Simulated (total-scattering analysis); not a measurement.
# Heating rock-salt CsCl: what happens to the pair distribution function

512 atoms of rock-salt CsCl were heated step by step at zero pressure. The method: classical molecular dynamics, Lennard-Jones and Coulomb ion parameters for SPC/E (Joung and Cheatham, J. Phys. Chem. B 112, 9020 (2008)), full charges. On the left stands the X-ray G(r) at four temperatures, each an average over 5.2 ps, on the right the mean square displacement along one direction. The run at 1100 K is left out, neither a sound crystal nor a full liquid.

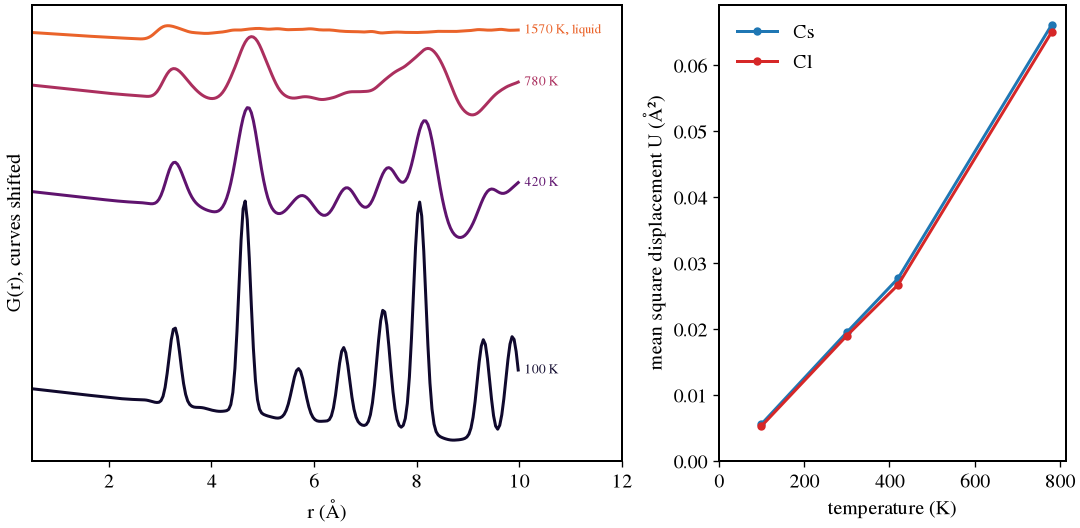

The peaks of G(r) are the distances between atoms; small ripples between them can come from the limited range of Q. Heating makes them wider and lower, since every atom swings further: U of Cs grows from 0.019 Å² at 300 K to 0.066 Å² at 780 K. Over that range T rises 2.6-fold and U 3.4-fold, more than in proportion, since the vibrations aren't quite harmonic. The motion is classical, so U goes to zero with the temperature; real atoms keep their zero-point motion. The crystal still holds at 780 K, and the run at 1570 K is liquid. The melting point can't be read off from that: a small perfect crystal without a surface overheats, so it may even lie below 780 K.

Unless a measurement is named, the values are calculated.

The run (LAMMPS, dynamics of 29500 steps in all, CsCl, 512 atoms) took 94 s on 1 thread of Intel Xeon Platinum 8259CL at 2.50GHz (Skylake/Cascade Lake), shared host.
